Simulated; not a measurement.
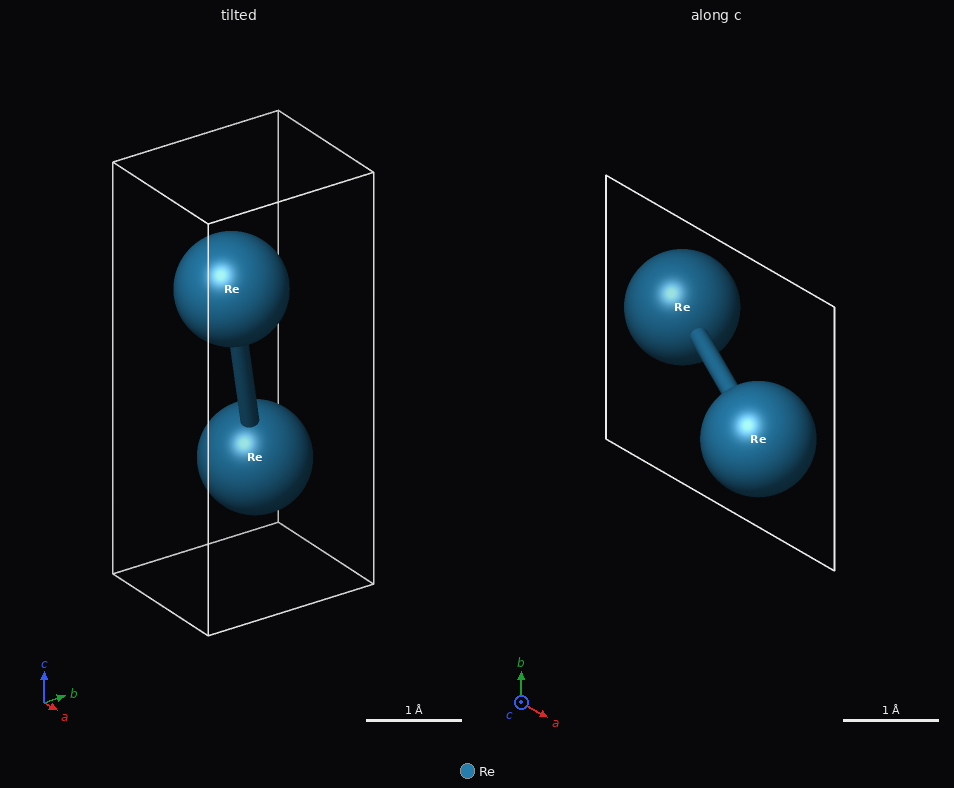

A ball-and-stick rendering, viewed slightly off an axis and along the c axis. Lines trace the edges of the conventional unit cell.

Cell dimensions are a = 2.777 Å, b = 2.777 Å, c = 4.479 Å, α = 90.00°, β = 90.00°, γ = 120.00°.

Question: How many atoms does the cell contain?

Answer: 2 (rhenium), counting shared atoms by their share.

Question: Determine the space group.

Answer: P6_3/mmc (No. 194), with Re on 2c.

Question: Which prototype does it follow?

Answer: Hexagonal close-packed (Mg type).

Question: How do the bonded atoms link up through the crystal?

Answer: The bonds build a three-dimensional framework.

Its origin is a structure as deposited in the Crystallography Open Database. Earlier steps of the study may have refined or changed the cell and positions. It was run through an electronic-structure code as a DFT input.
